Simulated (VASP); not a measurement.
# How the atoms sit in BaZrO₃

BaZrO₃ (space group Pm3̄m, No. 221); a = 4.204 Å. This is the relaxed structure, by r²SCAN with rVV10 dispersion in VASP.

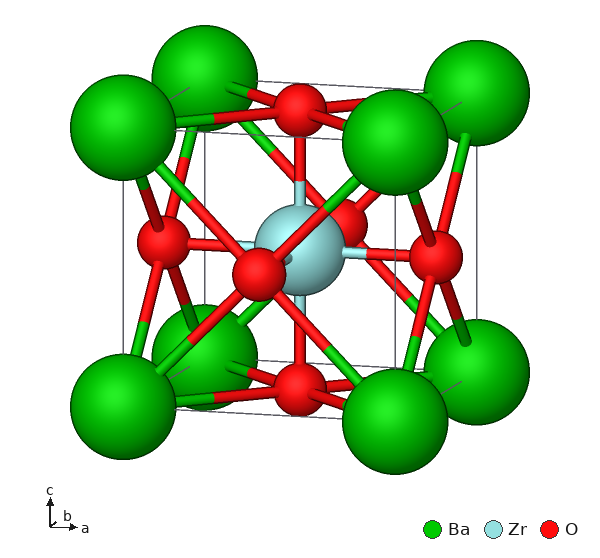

The picture shows more atoms than one cell owns: a corner is shared by eight cells, an edge by four and a face by two. That gives:

| element | place | drawn | share of each | atoms |
| --- | --- | --- | --- | --- |
| Ba | at a corner | 8 | 1/8 | 1 |
| Zr | inside | 1 | 1 | 1 |
| O | on a face | 6 | 1/2 | 3 |

So the cell holds 1 Ba, 1 Zr and 3 O, which is one formula unit of BaZrO₃.

Its volume is 74.31 Å³ and the atoms in it weigh 276.55 u, so the density is 276.55 × 1.6605 / 74.31 = 6.18 g/cm³.

The run (VASP, cell relaxation, r2SCAN+rVV10, BaZrO3, 5 atoms, k-mesh 6×6×6, cutoff 520 eV) took 2.3 min on 8 MPI ranks of Intel Xeon Platinum 8375C at 2.90GHz (Ice Lake), shared host.
